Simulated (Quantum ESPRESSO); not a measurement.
# CoPtO2: band-structure run

System: CoPtO2 (R-3m, 4 atoms in the cell).
Method: Kohn-Sham DFT of a periodic cell, LDA, GBRV 1.5 LDA, spin-polarised (Quantum ESPRESSO 7.5).

The structure derives from a Materials Project entry.

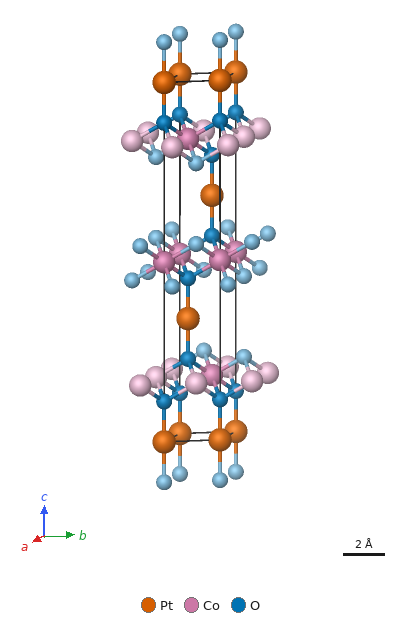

Fig. 1: The structure as given in the input (ball-and-stick view of the cell 3 times as large as that of the calculation, set on its symmetry axes, seen slightly off an axis; neighbours outside the cell are drawn fainter). An atom can appear more than once, as a periodic image. Near neighbours in the periodic cell (some may lie outside the picture): Pt has 2 O at 2.00 Å; Co has 6 O at 1.90 Å; O has 3 Co at 1.90 Å and 1 Pt at 2.00 Å.

Input
```
&CONTROL
  calculation = 'scf'
  prefix = 'pwscf'
  outdir = './tmp'
  pseudo_dir = './pseudo'
  tprnfor = .true.
  tstress = .true.
  disk_io = 'low'
/
&SYSTEM
  ibrav = 0
  celldm(1) = 8
  nat = 4
  ntyp = 3
  ecutwfc = 56
  ecutrho = 448
  nbnd = 34
  occupations = 'smearing'
  smearing = 'fd'
  degauss = 0.00367493
  nspin = 2
  starting_magnetization(1) = 0
  starting_magnetization(2) = 0.1176
  starting_magnetization(3) = 0
/
&ELECTRONS
  conv_thr = 8d-10
  electron_maxstep = 120
  mixing_beta = 0.3
/
ATOMIC_SPECIES
Pt   195.0840 pt_lda_v1.4.uspp.F.UPF
Co    58.9332 co_lda_v1.2.uspp.F.UPF
O     15.9990 o_lda_v1.2.uspp.F.UPF
CELL_PARAMETERS alat
  0.3336004197181   0.1926042921209   1.4029773455439
 -0.3336004197181   0.1926042921209   1.4029773455439
  0.0000000000000  -0.3852085842419   1.4029773455439
ATOMIC_POSITIONS crystal
Pt     0.0000000000    0.0000000000    0.0000000000
Co     0.5000000000    0.5000000000    0.5000000000
O      0.1122440300    0.1122440300    0.1122440300
O      0.8877559700    0.8877559700    0.8877559700
K_POINTS automatic
11 11 11 0 0 0
```

File bands.in
```
&CONTROL
  calculation = 'bands'
  prefix = 'pwscf'
  outdir = './tmp'
  pseudo_dir = './pseudo'
  disk_io = 'low'
  verbosity = 'high'
/
&SYSTEM
  ibrav = 0
  celldm(1) = 8
  nat = 4
  ntyp = 3
  ecutwfc = 56
  ecutrho = 448
  nbnd = 34
  occupations = 'smearing'
  smearing = 'fd'
  degauss = 0.00367493
  nspin = 2
  starting_magnetization(1) = 0
  starting_magnetization(2) = 0.1176
  starting_magnetization(3) = 0
/
&ELECTRONS
  conv_thr = 1d-08
  electron_maxstep = 120
  mixing_beta = 0.3
  diago_full_acc = .true.
  startingwfc = 'random'
/
ATOMIC_SPECIES
Pt   195.0840 pt_lda_v1.4.uspp.F.UPF
Co    58.9332 co_lda_v1.2.uspp.F.UPF
O     15.9990 o_lda_v1.2.uspp.F.UPF
CELL_PARAMETERS alat
  0.3336004197181   0.1926042921209   1.4029773455439
 -0.3336004197181   0.1926042921209   1.4029773455439
  0.0000000000000  -0.3852085842419   1.4029773455439
ATOMIC_POSITIONS crystal
Pt     0.0000000000    0.0000000000    0.0000000000
Co     0.5000000000    0.5000000000    0.5000000000
O      0.1122440300    0.1122440300    0.1122440300
O      0.8877559700    0.8877559700    0.8877559700
K_POINTS crystal
60
 0.0000000000  0.0000000000  0.0000000000 1
 0.0555555556  0.0000000000  0.0000000000 1
 0.1111111111  0.0000000000  0.0000000000 1
 0.1666666667  0.0000000000  0.0000000000 1
 0.2222222222  0.0000000000  0.0000000000 1
 0.2777777778  0.0000000000  0.0000000000 1
 0.3333333333  0.0000000000  0.0000000000 1
 0.3888888889  0.0000000000  0.0000000000 1
 0.4444444444  0.0000000000  0.0000000000 1
 0.5000000000  0.0000000000  0.0000000000 1
 0.5000000000  0.0358461994 -0.0358461994 1
 0.5000000000  0.0716923988 -0.0716923988 1
 0.5000000000  0.1075385982 -0.1075385982 1
 0.5000000000  0.1433847976 -0.1433847976 1
 0.5000000000  0.1792309970 -0.1792309970 1
 0.8207690030  0.5000000000  0.1792309970 1
 0.7886921027  0.5000000000  0.2113078973 1
 0.7566152024  0.5000000000  0.2433847976 1
 0.7245383021  0.5000000000  0.2754616979 1
 0.6924614018  0.5000000000  0.3075385982 1
 0.6603845015  0.5000000000  0.3396154985 1
 0.6283076012  0.5000000000  0.3716923988 1
 0.5962307009  0.5000000000  0.4037692991 1
 0.5641538006  0.5000000000  0.4358461994 1
 0.5320769003  0.5000000000  0.4679230997 1
 0.5000000000  0.5000000000  0.5000000000 1
 0.3333333333  0.3333333333  0.3333333333 1
 0.1666666667  0.1666666667  0.1666666667 1
 0.0000000000  0.0000000000  0.0000000000 1
 0.0308741362  0.0000000000 -0.0308741362 1
 0.0617482725  0.0000000000 -0.0617482725 1
 0.0926224087  0.0000000000 -0.0926224087 1
 0.1234965449  0.0000000000 -0.1234965449 1
 0.1543706811  0.0000000000 -0.1543706811 1
 0.1852448174  0.0000000000 -0.1852448174 1
 0.2161189536  0.0000000000 -0.2161189536 1
 0.2469930898  0.0000000000 -0.2469930898 1
 0.2778672260  0.0000000000 -0.2778672260 1
 0.3087413623  0.0000000000 -0.3087413623 1
 0.3396154985  0.0000000000 -0.3396154985 1
 0.6603845015  0.3396154985  0.0000000000 1
 0.6283076012  0.3716923988  0.0000000000 1
 0.5962307009  0.4037692991  0.0000000000 1
 0.5641538006  0.4358461994  0.0000000000 1
 0.5320769003  0.4679230997  0.0000000000 1
 0.5000000000  0.5000000000  0.0000000000 1
 0.6603845015  0.6603845015  0.1792309970 1
 0.6443460513  0.6443460513  0.2113078973 1
 0.6283076012  0.6283076012  0.2433847976 1
 0.6122691510  0.6122691510  0.2754616979 1
 0.5962307009  0.5962307009  0.3075385982 1
 0.5801922507  0.5801922507  0.3396154985 1
 0.5641538006  0.5641538006  0.3716923988 1
 0.5481153504  0.5481153504  0.4037692991 1
 0.5320769003  0.5320769003  0.4358461994 1
 0.5160384501  0.5160384501  0.4679230997 1
 0.5000000000  0.5000000000  0.5000000000 1
 0.5000000000  0.0000000000  0.0000000000 1
 0.6603845015  0.1698077493  0.1698077493 1
 0.8207690030  0.3396154985  0.3396154985 1
```

Machine: 2 threads of Intel Xeon @ 2.70GHz, 189 GiB of memory available, shared host.

Launched with:
```bash
OMP_NUM_THREADS=1 mpirun -n 2 pw.x -nk 2 -in pw.in > pw.out
OMP_NUM_THREADS=1 mpirun -n 2 pw.x -nk 2 -in bands.in > bands.out
```

What the program printed
```
This program is part of the open-source Quantum ESPRESSO suite
     for quantum simulation of materials; please cite
         "P. Giannozzi et al., J. Phys.:Condens. Matter 21 395502 (2009);
         "P. Giannozzi et al., J. Phys.:Condens. Matter 29 465901 (2017);
         "P. Giannozzi et al., J. Chem. Phys. 152 154105 (2020);
          URL
     in publications or presentations arising from this work. More details at

     Message from routine setup:
     using ibrav=0 with symmetry is DISCOURAGED, use correct ibrav instead

     K-points division:     npool     =       2
     Subspace diagonalization in iterative solution of the eigenvalue problem:
     a serial algorithm will be used

     G-vector sticks info
     --------------------
     sticks:   dense  smooth     PW     G-vecs:    dense   smooth      PW
     Sum        2141    1073    373                44229    15653    3139

     Using Slab Decomposition

     bravais-lattice index     =            0
     lattice parameter (alat)  =       8.0000  a.u.
     unit-cell volume          =     276.9264 (a.u.)^3
     number of atoms/cell      =            4
     number of atomic types    =            3
     number of electrons       =        45.00
     number of Kohn-Sham states=           34
     kinetic-energy cutoff     =      56.0000  Ry
     charge density cutoff     =     448.0000  Ry
     scf convergence threshold =      8.0E-10
     mixing beta               =       0.3000
     number of iterations used =            8  plain     mixing
     Exchange-correlation= SLA  PZ   NOGX NOGC
                           (   1   1   0   0   0   0   0)

     celldm(1)=   8.000000  celldm(2)=   0.000000  celldm(3)=   0.000000
     celldm(4)=   0.000000  celldm(5)=   0.000000  celldm(6)=   0.000000

     crystal axes: (cart. coord. in units of alat)
               a(1) = (   0.333600   0.192604   1.402977 )
               a(2) = (  -0.333600   0.192604   1.402977 )
               a(3) = (   0.000000  -0.385209   1.402977 )

     reciprocal axes: (cart. coord. in units 2 pi/alat)
               b(1) = (  1.498799  0.865332  0.237590 )
               b(2) = ( -1.498799  0.865332  0.237590 )
               b(3) = ( -0.000000 -1.730664  0.237590 )

     PseudoPot. # 1 for Pt read from file:
     pt_lda_v1.4.uspp.F.UPF
     Pseudo is Ultrasoft + core correction, Zval = 16.0
     Generated by new atomic code, or converted to UPF format
     Using radial grid of  985 points,  6 beta functions with:
                l(1) =   0
                l(2) =   0
                l(3) =   1
                l(4) =   1
                l(5) =   2
                l(6) =   2
     Q(r) pseudized with  8 coefficients,  rinner =    1.300   1.300   1.300
                                                       1.300   1.300

     PseudoPot. # 2 for Co read from file:
     co_lda_v1.2.uspp.F.UPF
     Pseudo is Ultrasoft + core correction, Zval = 17.0
     Generated by new atomic code, or converted to UPF format
     Using radial grid of  863 points,  6 beta functions with:
                l(1) =   0
                l(2) =   0
                l(3) =   1
                l(4) =   1
                l(5) =   2
                l(6) =   2
     Q(r) pseudized with  8 coefficients,  rinner =    1.200   1.200   1.200
                                                       1.200   1.200

     PseudoPot. # 3 for O  read from file:
     o_lda_v1.2.uspp.F.UPF
     Pseudo is Ultrasoft + core correction, Zval =  6.0
     Generated by new atomic code, or converted to UPF format
     Using radial grid of  737 points,  5 beta functions with:
                l(1) =   0
                l(2) =   0
                l(3) =   1
                l(4) =   1
                l(5) =   2
     Q(r) pseudized with  8 coefficients,  rinner =    0.900   0.900   0.900
                                                       0.900   0.900

     atomic species   valence    mass     pseudopotential
     Pt               16.00   195.08400     Pt( 1.00)
     Co               17.00    58.93320     Co( 1.00)
     O                 6.00    15.99900     O ( 1.00)

     Starting magnetic structure
     atomic species   magnetization
     Pt              0.000
     Co              0.118
     O               0.000

     12 Sym. Ops., with inversion, found

   Cartesian axes

     site n.     atom                  positions (alat units)
         1        Pt     tau(   1) = (   0.0000000   0.0000000   0.0000000  )
         2        Co     tau(   2) = (   0.0000000  -0.0000000   2.1044660  )
         3        O      tau(   3) = (  -0.0000000  -0.0000000   0.4724275  )
         4        O      tau(   4) = (   0.0000000  -0.0000000   3.7365045  )

     number of k points=   146  Fermi-Dirac smearing, width (Ry)=  0.0037

     Number of k-points >= 100: set verbosity='high' to print them.

     Dense  grid:    44229 G-vectors     FFT dimensions: (  80,  80,  80)

     Smooth grid:    15653 G-vectors     FFT dimensions: (  60,  60,  60)

     Check: negative core charge=   -0.000013
     Generating pointlists ...
     new r_m :   0.1949 (alat units)  1.5590 (a.u.) for type    1
     new r_m :   0.1849 (alat units)  1.4790 (a.u.) for type    2
     new r_m :   0.1849 (alat units)  1.4790 (a.u.) for type    3

     Initial potential from superposition of free atoms

     starting charge      43.5000, renormalised to      45.0000

     negative rho (up, down):  9.283E-02 9.283E-02
     Starting wfcs are   33 randomized atomic wfcs +    1 random wfcs

     Self-consistent Calculation

     iteration #  1     ecut=    56.00 Ry     beta= 0.30
     Davidson diagonalization with overlap
     ethr =  1.00E-02,  avg # of iterations =  5.0

     negative rho (up, down):  8.757E-02 8.780E-02

     total energy              =    -572.40288031 Ry
     estimated scf accuracy    <       5.54784934 Ry

     total magnetization       =     0.85 Bohr mag/cell
     absolute magnetization    =     1.20 Bohr mag/cell

     iteration #  2     ecut=    56.00 Ry     beta= 0.30
     Davidson diagonalization with overlap
     ethr =  1.00E-02,  avg # of iterations =  2.1

     negative rho (up, down):  8.783E-02 8.801E-02

     total energy              =    -573.38094702 Ry
     estimated scf accuracy    <       1.39369775 Ry

     total magnetization       =     0.96 Bohr mag/cell
     absolute magnetization    =     1.06 Bohr mag/cell

     iteration #  3     ecut=    56.00 Ry     beta= 0.30
     Davidson diagonalization with overlap
     ethr =  3.10E-03,  avg # of iterations =  1.5

     negative rho (up, down):  8.726E-02 8.747E-02

     total energy              =    -573.28682848 Ry
     estimated scf accuracy    <       6.47660055 Ry

     total magnetization       =     0.79 Bohr mag/cell
     absolute magnetization    =     1.12 Bohr mag/cell

     iteration #  4     ecut=    56.00 Ry     beta= 0.30
     Davidson diagonalization with overlap
     ethr =  3.10E-03,  avg # of iterations =  1.0

     negative rho (up, down):  8.655E-02 8.684E-02

     total energy              =    -573.69024930 Ry
     estimated scf accuracy    <       0.18541519 Ry

     total magnetization       =     0.34 Bohr mag/cell
     absolute magnetization    =     0.69 Bohr mag/cell

     iteration #  5     ecut=    56.00 Ry     beta= 0.30
     Davidson diagonalization with overlap
     ethr =  4.12E-04,  avg # of iterations =  1.1

     negative rho (up, down):  8.548E-02 8.604E-02

     total energy              =    -573.70299359 Ry
     estimated scf accuracy    <       0.05916336 Ry

     total magnetization       =     0.08 Bohr mag/cell
     absolute magnetization    =     0.49 Bohr mag/cell

     iteration #  6     ecut=    56.00 Ry     beta= 0.30
     Davidson diagonalization with overlap
     ethr =  1.31E-04,  avg # of iterations =  1.4

     negative rho (up, down):  8.568E-02 8.609E-02

     total energy              =    -573.70724177 Ry
     estimated scf accuracy    <       0.01730634 Ry

     total magnetization       =     0.03 Bohr mag/cell
     absolute magnetization    =     0.17 Bohr mag/cell

     iteration #  7     ecut=    56.00 Ry     beta= 0.30
     Davidson diagonalization with overlap
     ethr =  3.85E-05,  avg # of iterations =  1.9

     negative rho (up, down):  8.564E-02 8.596E-02

     total energy              =    -573.71162389 Ry
     estimated scf accuracy    <       0.00340496 Ry

     total magnetization       =     0.01 Bohr mag/cell
     absolute magnetization    =     0.16 Bohr mag/cell

     iteration #  8     ecut=    56.00 Ry     beta= 0.30
     Davidson diagonalization with overlap
     ethr =  7.57E-06,  avg # of iterations =  1.7

     negative rho (up, down):  8.575E-02 8.586E-02

     total energy              =    -573.71195511 Ry
     estimated scf accuracy    <       0.00062580 Ry

     total magnetization       =     0.00 Bohr mag/cell
     absolute magnetization    =     0.08 Bohr mag/cell

     iteration #  9     ecut=    56.00 Ry     beta= 0.30
     Davidson diagonalization with overlap
     ethr =  1.39E-06,  avg # of iterations =  2.6

     negative rho (up, down):  8.580E-02 8.584E-02

     total energy              =    -573.71208208 Ry
     estimated scf accuracy    <       0.00003565 Ry

     total magnetization       =    -0.00 Bohr mag/cell
     absolute magnetization    =     0.02 Bohr mag/cell

     iteration # 10     ecut=    56.00 Ry     beta= 0.30
     Davidson diagonalization with overlap
     ethr =  7.92E-08,  avg # of iterations =  2.0

     negative rho (up, down):  8.582E-02 8.583E-02

     total energy              =    -573.71209726 Ry
     estimated scf accuracy    <       0.00002181 Ry

     total magnetization       =    -0.00 Bohr mag/cell
     absolute magnetization    =     0.01 Bohr mag/cell

     iteration # 11     ecut=    56.00 Ry     beta= 0.30
     Davidson diagonalization with overlap
     ethr =  4.85E-08,  avg # of iterations =  1.0

     negative rho (up, down):  8.583E-02 8.583E-02

     total energy              =    -573.71209894 Ry
     estimated scf accuracy    <       0.00000463 Ry

     total magnetization       =    -0.00 Bohr mag/cell
     absolute magnetization    =     0.00 Bohr mag/cell

     iteration # 12     ecut=    56.00 Ry     beta= 0.30
     Davidson diagonalization with overlap
     ethr =  1.03E-08,  avg # of iterations =  1.0

     negative rho (up, down):  8.583E-02 8.583E-02

     total energy              =    -573.71209941 Ry
     estimated scf accuracy    <       0.00000021 Ry

     total magnetization       =    -0.00 Bohr mag/cell
     absolute magnetization    =     0.00 Bohr mag/cell

     iteration # 13     ecut=    56.00 Ry     beta= 0.30
     Davidson diagonalization with overlap
     ethr =  4.67E-10,  avg # of iterations =  1.9

     negative rho (up, down):  8.583E-02 8.583E-02

     total energy              =    -573.71209948 Ry
     estimated scf accuracy    <       0.00000004 Ry

     total magnetization       =    -0.00 Bohr mag/cell
     absolute magnetization    =     0.00 Bohr mag/cell

     iteration # 14     ecut=    56.00 Ry     beta= 0.30
     Davidson diagonalization with overlap
     ethr =  7.94E-11,  avg # of iterations =  2.0

     negative rho (up, down):  8.583E-02 8.583E-02

     total energy              =    -573.71209949 Ry
     estimated scf accuracy    <          7.5E-09 Ry

     total magnetization       =     0.00 Bohr mag/cell
     absolute magnetization    =     0.00 Bohr mag/cell

     iteration # 15     ecut=    56.00 Ry     beta= 0.30
     Davidson diagonalization with overlap
     ethr =  1.67E-11,  avg # of iterations =  1.3

     negative rho (up, down):  8.583E-02 8.583E-02

     total energy              =    -573.71209949 Ry
     estimated scf accuracy    <          1.1E-09 Ry

     total magnetization       =     0.00 Bohr mag/cell
     absolute magnetization    =     0.00 Bohr mag/cell

     iteration # 16     ecut=    56.00 Ry     beta= 0.30
     Davidson diagonalization with overlap
     ethr =  2.50E-12,  avg # of iterations =  1.8

     negative rho (up, down):  8.583E-02 8.583E-02

     Magnetic moment per site  (integrated on atomic sphere of radius R)
     atom   1 (R=0.195)  charge= 10.8702  magn=  0.0000
     atom   2 (R=0.185)  charge= 14.1089  magn=  0.0000
     atom   3 (R=0.185)  charge=  5.2390  magn= -0.0000
     atom   4 (R=0.185)  charge=  5.2390  magn= -0.0000

     End of self-consistent calculation

     Number of k-points >= 100: set verbosity='high' to print the bands.

     the Fermi energy is    15.8694 ev

!    total energy              =    -573.71209949 Ry
     estimated scf accuracy    <          2.6E-10 Ry
     smearing contrib. (-TS)   =      -0.00029483 Ry
     internal energy E=F+TS    =    -573.71180466 Ry

     The total energy is F=E-TS. E is the sum of the following terms:
     one-electron contribution =    -252.23318325 Ry
     hartree contribution      =     157.01669216 Ry
     xc contribution           =    -103.29510396 Ry
     ewald contribution        =    -375.20020961 Ry

     total magnetization       =     0.00 Bohr mag/cell
     absolute magnetization    =     0.00 Bohr mag/cell

     convergence has been achieved in  16 iterations

     negative rho (up, down):  8.583E-02 8.583E-02

     Forces acting on atoms (cartesian axes, Ry/au):

     atom    1 type  1   force =     0.00000000    0.00000000    0.00000000
     atom    2 type  2   force =    -0.00000000    0.00000000   -0.00000000
     atom    3 type  3   force =     0.00000000   -0.00000000    0.00407531
     atom    4 type  3   force =     0.00000000   -0.00000000   -0.00407531

     Total force =     0.005763     Total SCF correction =     0.000026

     Computing stress (Cartesian axis) and pressure

     negative rho (up, down):  8.583E-02 8.583E-02
          total   stress  (Ry/bohr**3)                   (kbar)     P=     -120.51
  -0.00073876  -0.00000000  -0.00000000         -108.68       -0.00       -0.00
   0.00000000  -0.00073876  -0.00000000            0.00     -108.68       -0.00
   0.00000000  -0.00000000  -0.00098007            0.00       -0.00     -144.17

=------------------------------------------------------------------------------=
   JOB DONE.
=------------------------------------------------------------------------------=
```

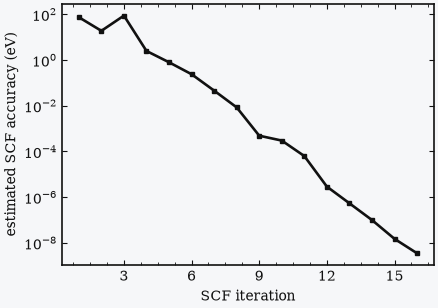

Fig. 2: Convergence of the self-consistent field: estimated SCF accuracy against the iteration. The field takes 16 iterations in all.

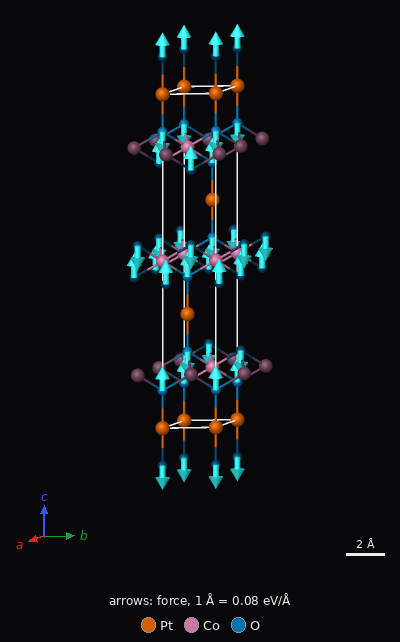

Fig. 3: Forces on the atoms as teal arrows (ball-and-stick view of the cell 3 times as large as that of the calculation, set on its symmetry axes, seen slightly off an axis; neighbours outside the cell are drawn fainter). The largest act on O3, O4 (0.10 eV/Å). Atoms are counted from 1 in the order of the input and aren't labelled in the picture. The geometry is not a stationary point of this energy.

Key numbers

| quantity | value |
| --- | --- |
| outcome | converged |
| space group (tolerance 0.01 Å) | R-3m (166) |
| electrons treated | 45 |
| free energy | −7805.7508 eV |
| Fermi energy | 15.869 eV |
| gap on the k-point mesh | none (metallic) |
| net moment of the cell | 0.00 μB |
| integrated absolute moment | 0.00 μB |
| pressure | −12.05 GPa |
| largest force (length of the vector) | 0.105 eV/Å |
| wall time | 19 min (CPU time 37 min) |
| peak memory | 0.74 GiB |

Notes on the run: negative rho. Spin–orbit coupling is left out, which matters for Pt. The cell is under a tension of 12.1 GPa at this level, so it is not at its equilibrium volume.
